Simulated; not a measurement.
# HO+ (singlet): the correlation ladder at distance O1–H2 = 0.916 Å, cc-pVTZ

Aim: climb from Hartree-Fock through coupled cluster and multireference methods for HO+ (singlet) at one geometry and basis, and see what each rung misses.

Computed with an electronic-structure code, Gaussian basis. Level: cc-pVTZ, core rule «outside noble gas», up to 1 orbitals frozen.

To be run: UHF; CCSD(T) on RHF; CCSD(T) on UHF; BCCD(T) on RHF; CISD; CCSDT(Q) on RHF; CCSDT(Q) on UHF; CASSCF and MRCISD+Q, 2 electrons in 2 orbitals; CASSCF and NEVPT2, 2 electrons in 2 orbitals; CASSCF and MRCISD+Q, 6 electrons in 5 orbitals; CASSCF and NEVPT4(SD), 6 electrons in 5 orbitals; CASSCF and NEVPT2, 6 electrons in 5 orbitals.

14 further runs of the same task are left out: 1 for a mislabelled method, 3 for a known fault of the program, 8 that didn't finish, 2 set aside as unsound or not needed.

## Step 1: The system

The geometry derives from a PBE0/def2-TZVP stationary point (not a proven minimum). One bond is set to the value named and the two fragments are kept rigid.

2 atoms, charge 1, spin multiplicity 1.

Atoms are counted from 1 here; the program's logs count them from 0.

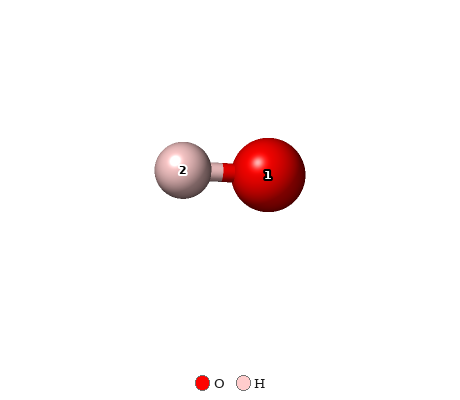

The structure; oxygen red, hydrogen pink; atoms are numbered from 1 in the order of the file.

In the tables R marks a restricted determinant and U an unrestricted one; 'pair' is the active space of 2 electrons in 2 orbitals; 'valence' is the active space of 6 electrons in 5 orbitals; energies count from the table's Hartree-Fock row.

## Step 2: UHF

in.yaml reads:

```yaml
crystal:
  periodic: [false, false, false]
  atoms:
    - {symbol: O, position_ang: [0.000000, 0.000000, 0.000000]}
    - {symbol: H, position_ang: [0.000000, 0.000000, 0.916000]}
basis:
  gaussian: {orbitals: cc-pVTZ}
total_charge: 1
magnetization: {spin_polarized: true, initial_magnetization: 0}
hamiltonian: {xc: hf}
output: {orbitals: {seedname: orbitals}}
```

On the command line:

```
> dft run in.yaml --threads 1 --pin off --events-out ev --progress --plain --max-ram 2393MiB
```

Output:

```text
Functional definition: HF
  name "HF"
  cite "Fock, Z. Phys. 61, 126 (1930) doi:10.1007/BF01340294"
  parent pbe
  exchange = exact_x
  correlation = 0
276 factors; their error is unknown
mean field evaluation 1: about -2036.4603 eV, gradient 1.4e1 eV
mean field evaluation 2: about -2036.9565 eV, gradient 3.6e0 eV
mean field evaluation 4: about -2036.9904 eV, gradient 6.9e-2 eV
mean field evaluation 8: about -2036.9977 eV, gradient 1.5e-5 eV
mean field evaluation 16: about -2039.6418 eV, gradient 1.0e-4 eV
mean field evaluation 32: about -2036.9710 eV, gradient 3.6e0 eV
mean field -2039.64041961 eV, -74.9554029026 hartree, gradient 2.5e-6 eV, S^2 1.007788; 2 other end points of the search recorded, 0 dependent functions left out
reference -2039.64041961 eV, -74.9554029026 hartree; 4, 4 occupied and 40, 40 virtual orbitals, 276 factors
Total energy: -2039.64041961 eV, -74.9554029026 hartree
```

Wall time 0.37 s (1 thread of Intel Xeon at 2.50GHz, shared host).

From the report: ⟨S²⟩ of the determinant 1.008 (pure singlet: 0.00). The determinant is far from a pure spin state, so its energy mixes those of several spin states (harmless only where they are near-degenerate, as at dissociation).

The unrestricted solution breaks the spin symmetry, so the restricted determinant is unstable here.

## Step 3: CCSD(T) on RHF

Edit in.yaml of step 2 so:

```diff
@@ -8,4 +8,3 @@
 total_charge: 1
-magnetization: {spin_polarized: true, initial_magnetization: 0}
-hamiltonian: {xc: hf}
-output: {orbitals: {seedname: orbitals}}
+magnetization: {spin_polarized: false}
+correlation: {method: ccsd_t, electrons: outside_noble_gas}
```

The command is unchanged.

Output (excerpt; [...] marks lines left out):

```text
Functional definition: HF
  name "HF"
  cite "Fock, Z. Phys. 61, 126 (1930) doi:10.1007/BF01340294"
  parent pbe
[...]
258 factors; integrals over basis functions are off by at most 1.2e-3 eV
[...]
mean field -2036.99774199 eV, -74.8582862914 hartree, gradient 8.1e-7 eV, S^2 0.000000; 2 other end points of the search recorded, 0 dependent functions left out; unrestricted orbitals would lower it
[...]
unrestricted determinant -2039.64041773 eV, -74.9554028335 hartree, S^2 1.0078
1 core orbitals not correlated: weight in the atoms' cores, before any rotation towards them, 1.000 or more for the frozen orbitals, at most 0.000 for the correlated occupied ones
reference -2036.99774199 eV, -74.8582862914 hartree; 3, 3 occupied and 40, 40 virtual orbitals, 258 factors
second order -4.45606345 eV of doubles, -0.00000000 eV of singles
cycle   1  -4.91882756 eV  change   -4.6e-1 eV  update   4.5e-2
[...]
cycle  13  -5.36095653 eV  change    6.2e-7 eV  update   3.0e-7
perturbative correction -0.28178141 eV, -0.0103552759 hartree
Total energy: -2042.64047993 eV, -75.0656530859 hartree
```

Run time: 1.1 s. Hardware: 1 thread of Intel Xeon at 2.50GHz, shared host.

From the report: correlation -5.6427 eV; T1 0.005; largest double amplitude 0.35.

## Step 4: CCSD(T) on UHF

Edit in.yaml of step 3 so:

```diff
@@ -8,3 +8,3 @@
 total_charge: 1
-magnetization: {spin_polarized: false}
+magnetization: {spin_polarized: true, initial_magnetization: 0}
 correlation: {method: ccsd_t, electrons: outside_noble_gas}
```

Launched as before.

Output (excerpt; [...] marks lines left out):

```text
Functional definition: HF
  name "HF"
  cite "Fock, Z. Phys. 61, 126 (1930) doi:10.1007/BF01340294"
  parent pbe
[...]
258 factors; integrals over basis functions are off by at most 1.2e-3 eV
[...]
mean field -2039.64041773 eV, -74.9554028335 hartree, gradient 1.5e-6 eV, S^2 1.007788; 10 other end points of the search recorded, 0 dependent functions left out
determinant -2039.64041773 eV, -74.9554028335 hartree, with singles and doubles -2044.37694880 eV, -75.1294671398 hartree
determinant -2035.56342328 eV, -74.8055760512 hartree, with singles and doubles -2040.33192283 eV, -74.9808151772 hartree
determinant -2036.99774199 eV, -74.8582862914 hartree, with singles and doubles -2042.37186547 eV, -75.0557816865 hartree
1 core orbitals not correlated: weight in the atoms' cores, before any rotation towards them, 1.000 or more for the frozen orbitals, at most 0.000 for the correlated occupied ones
reference -2039.64041773 eV, -74.9554028335 hartree; 3, 3 occupied and 40, 40 virtual orbitals, 258 factors
second order -3.85578563 eV of doubles, -0.00000000 eV of singles
cycle   1  -4.70593231 eV  change   -5.4e-1 eV  update   1.6e-2
[...]
cycle  12  -4.72087276 eV  change   -1.5e-6 eV  update   4.2e-7
perturbative correction -0.34055507 eV, -0.0125151678 hartree
WARN: the results are in doubt because among natural orbitals full CI differs from the method by +1.843 eV
Total energy: -2044.70184555 eV, -75.1414068754 hartree
In doubt: among natural orbitals full CI differs from the method by +1.843 eV
```

It took 3.4 s on 1 thread of Intel Xeon at 2.50GHz, shared host.

From the report: ⟨S²⟩ of the determinant 1.008 (pure singlet: 0.00); correlation -5.0614 eV; T1 0.005; largest double amplitude 0.33. The determinant is far from a pure spin state, so its energy mixes those of several spin states (harmless only where they are near-degenerate, as at dissociation). Mind the lines of doubt at the end of the log.

## Step 5: BCCD(T) on RHF

Edit in.yaml of step 4 so:

```diff
@@ -8,3 +8,3 @@
 total_charge: 1
-magnetization: {spin_polarized: true, initial_magnetization: 0}
-correlation: {method: ccsd_t, electrons: outside_noble_gas}
+magnetization: {spin_polarized: false}
+correlation: {method: bccd_t, electrons: outside_noble_gas}
```

The command is unchanged.

Output (excerpt; [...] marks lines left out):

```text
Functional definition: HF
  name "HF"
  cite "Fock, Z. Phys. 61, 126 (1930) doi:10.1007/BF01340294"
  parent pbe
[...]
258 factors; integrals over basis functions are off by at most 1.2e-3 eV
[...]
mean field -2036.99774199 eV, -74.8582862914 hartree, gradient 8.1e-7 eV, S^2 0.000000; 2 other end points of the search recorded, 0 dependent functions left out; unrestricted orbitals would lower it
[...]
unrestricted determinant -2039.64041773 eV, -74.9554028335 hartree, S^2 1.0078
1 core orbitals not correlated: weight in the atoms' cores, before any rotation towards them, 1.000 or more for the frozen orbitals, at most 0.000 for the correlated occupied ones
reference -2036.99774199 eV, -74.8582862914 hartree; 3, 3 occupied and 40, 40 virtual orbitals, 258 factors
second order -4.45606345 eV of doubles, -0.00000000 eV of singles
cycle   1  -4.92236324 eV  change   -4.7e-1 eV  update   4.5e-2
[...]
cycle  12  -5.35860394 eV  change   -6.7e-6 eV  update   1.8e-6
perturbative correction -0.28302377 eV, -0.0104009316 hartree
Total energy: -2042.63936969 eV, -75.0656122855 hartree
```

Run time: 1.5 s. Hardware: 1 thread of Intel Xeon at 2.50GHz, shared host.

From the report: correlation -5.6416 eV; largest double amplitude 0.35.

## Step 6: CISD

Edit in.yaml of step 5 so:

```diff
@@ -8,3 +8,2 @@
 total_charge: 1
-magnetization: {spin_polarized: false}
-correlation: {method: bccd_t, electrons: outside_noble_gas}
+correlation: {active_space: {ras: {orbitals: [3, 0, 40], electrons: 6, max_holes: 2, max_particles: 2}, fixed_orbitals: true}}
```

The command is unchanged.

Output:

```text
Functional definition: HF
  name "HF"
  cite "Fock, Z. Phys. 61, 126 (1930) doi:10.1007/BF01340294"
  parent pbe
  exchange = exact_x
  correlation = 0
258 factors; integrals over basis functions are off by at most 1.2e-3 eV
mean field evaluation 1: about -2036.4662 eV, gradient 2.0e1 eV
mean field evaluation 2: about -2036.4667 eV, gradient 2.0e1 eV
mean field evaluation 4: about -2036.9969 eV, gradient 6.3e-1 eV
mean field evaluation 8: about -2036.9977 eV, gradient 2.1e-4 eV
mean field evaluation 16: about -2036.9977 eV, gradient 3.0e-5 eV
mean field -2036.99774199 eV, -74.8582862914 hartree, gradient 8.1e-7 eV, S^2 0.000000; 2 other end points of the search recorded, 0 dependent functions left out
reference -2036.99774199 eV, -74.8582862914 hartree; 4, 4 occupied and 40, 40 virtual orbitals, 258 factors
state -2042.11461738 eV, -75.0463279938 hartree
Total energy: -2042.11461738 eV, -75.0463279938 hartree
```

It took 1.6 s on 1 thread of Intel Xeon at 2.50GHz, shared host.

From the report: 5,279 determinants.

## Step 7: CCSDT(Q) on RHF

Edit in.yaml of step 6 so:

```diff
@@ -8,2 +8,3 @@
 total_charge: 1
-correlation: {active_space: {ras: {orbitals: [3, 0, 40], electrons: 6, max_holes: 2, max_particles: 2}, fixed_orbitals: true}}
+magnetization: {spin_polarized: false}
+correlation: {method: ccsdt_q, electrons: outside_noble_gas}
```

The command is unchanged.

Output (excerpt; [...] marks lines left out):

```text
Functional definition: HF
  name "HF"
  cite "Fock, Z. Phys. 61, 126 (1930) doi:10.1007/BF01340294"
  parent pbe
[...]
490 factors; integrals over basis functions are off by at most 2.1e-7 eV
[...]
mean field -2036.99774028 eV, -74.8582862287 hartree, gradient 7.4e-7 eV, S^2 0.000000; 2 other end points of the search recorded, 0 dependent functions left out; unrestricted orbitals would lower it
[...]
unrestricted determinant -2039.64041791 eV, -74.9554028403 hartree, S^2 1.0078
1 core orbitals not correlated: weight in the atoms' cores, before any rotation towards them, 1.000 or more for the frozen orbitals, at most 0.000 for the correlated occupied ones
reference -2036.99774028 eV, -74.8582862287 hartree; 3, 3 occupied and 40, 40 virtual orbitals, 490 factors
second order -4.45608504 eV of doubles, -0.00000000 eV of singles
cycle   1  -4.91883431 eV  change   -4.6e-1 eV  update   4.8e-2
[...]
cycle  20  -5.92600899 eV  change    1.1e-7 eV  update   1.7e-7
perturbative correction -0.02474245 eV, -0.0009092684 hartree
WARN: these amplitudes may be one of several solutions (largest doubles amplitude 0.95, level shift 0.00 eV)
Total energy: -2042.94849173 eV, -75.0769723108 hartree
```

It took 7.5 s on 1 thread of Intel Xeon at 2.50GHz, shared host.

From the report: correlation -5.9508 eV; T1 0.006; largest double amplitude 0.95. The report flags that the cluster equations may have other roots.

## Step 8: CCSDT(Q) on UHF

Edit in.yaml of step 7 so:

```diff
@@ -8,3 +8,3 @@
 total_charge: 1
-magnetization: {spin_polarized: false}
+magnetization: {spin_polarized: true, initial_magnetization: 0}
 correlation: {method: ccsdt_q, electrons: outside_noble_gas}
```

Same command.

Output (excerpt; [...] marks lines left out):

```text
Functional definition: HF
  name "HF"
  cite "Fock, Z. Phys. 61, 126 (1930) doi:10.1007/BF01340294"
  parent pbe
[...]
490 factors; integrals over basis functions are off by at most 2.1e-7 eV
[...]
mean field -2039.64041791 eV, -74.9554028403 hartree, gradient 2.0e-6 eV, S^2 1.007788; 11 other end points of the search recorded, 0 dependent functions left out
determinant -2039.64041791 eV, -74.9554028403 hartree, with singles and doubles -2044.37696117 eV, -75.1294675945 hartree
determinant -2035.56342408 eV, -74.8055760807 hartree, with singles and doubles -2040.33193142 eV, -74.9808154932 hartree
determinant -2036.99774028 eV, -74.8582862287 hartree, with singles and doubles -2042.37188125 eV, -75.0557822665 hartree
1 core orbitals not correlated: weight in the atoms' cores, before any rotation towards them, 1.000 or more for the frozen orbitals, at most 0.000 for the correlated occupied ones
reference -2039.64041791 eV, -74.9554028403 hartree; 3, 3 occupied and 40, 40 virtual orbitals, 490 factors
second order -3.85579519 eV of doubles, -0.00000000 eV of singles
cycle   1  -4.26188411 eV  change   -4.1e-1 eV  update   3.9e-2
[...]
cycle  24  -5.49483034 eV  change    1.7e-7 eV  update   6.0e-8
perturbative correction -0.05131333 eV, -0.0018857301 hartree
WARN: in the space of 9 natural orbitals, full CI finds another state of this spin 0.499 eV below this run's state, or below the method's energy where it doesn't find this run's state
WARN: the results are in doubt because among natural orbitals full CI differs from the method by +2.769 eV
Total energy: -2045.18656158 eV, -75.1592198608 hartree
In doubt: among natural orbitals full CI differs from the method by +2.769 eV
```

Wall time 31 s (1 thread of Intel Xeon at 2.50GHz, shared host); peak memory 0.26 GiB.

From the report: ⟨S²⟩ of the determinant 1.008 (pure singlet: 0.00); correlation -5.5461 eV; T1 0.007; largest double amplitude 0.91. The determinant is far from a pure spin state, so its energy mixes those of several spin states (harmless only where they are near-degenerate, as at dissociation). The program marks this result as in doubt; its last lines say why.

(Continued in part 2 of 2.)
